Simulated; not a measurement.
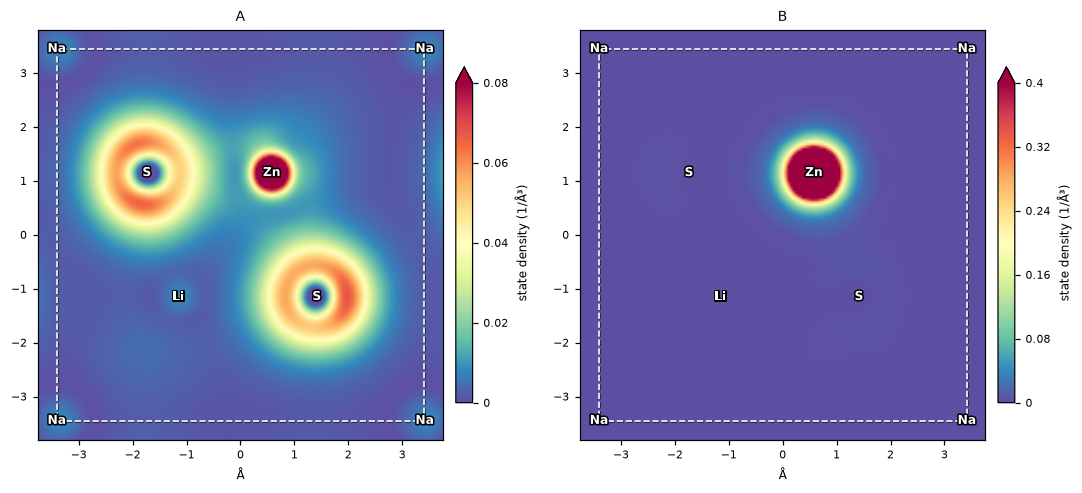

NaLiZnS$_{2}$: densities of the states in two energy windows, on the (110) plane of the conventional cell.

Space group P3m1; the calculation finds a residual pressure of about −2 GPa at this fixed cell. The cell comes from a database of computed structures, not from a measurement.

Theory: DFT PBEsol, scalar-relativistic, plane waves, PAW.

In a PAW calculation such maps are meaningful between the atoms, not at the nuclei.

```
CELL_PARAMETERS angstrom
3.98206 0.00000 0.00000
-1.99103 3.44856 0.00000
0.00000 0.00000 6.82385
ATOMIC_POSITIONS crystal
Na 0.00000 0.00000 0.02616
Li 0.33333 0.66667 0.35665
Zn 0.66667 0.33333 0.61163
S 0.33333 0.66667 0.73381
S 0.66667 0.33333 0.27174
```

### Match the panels to the energy ranges (zero at the valence-band maximum): −6.2 to −5.7 eV and −4.7 to 0.0 eV.

Panel A: −4.7 to 0.0 eV, the whole upper valence band, mainly S 3p (85 %).
Panel B: −6.2 to −5.7 eV, a separate group of bands, mainly Zn 3d (95 %).
The characters are Löwdin shares on a minimal set of atomic orbitals.

Time and hardware: of two timed runs behind this (inputs of 5 atoms), the shorter needed 11 s of wall time and the longer 43 s, on 2 threads of Arm Neoverse N1. The hosts were shared, so the times are rough. The program was a development build.
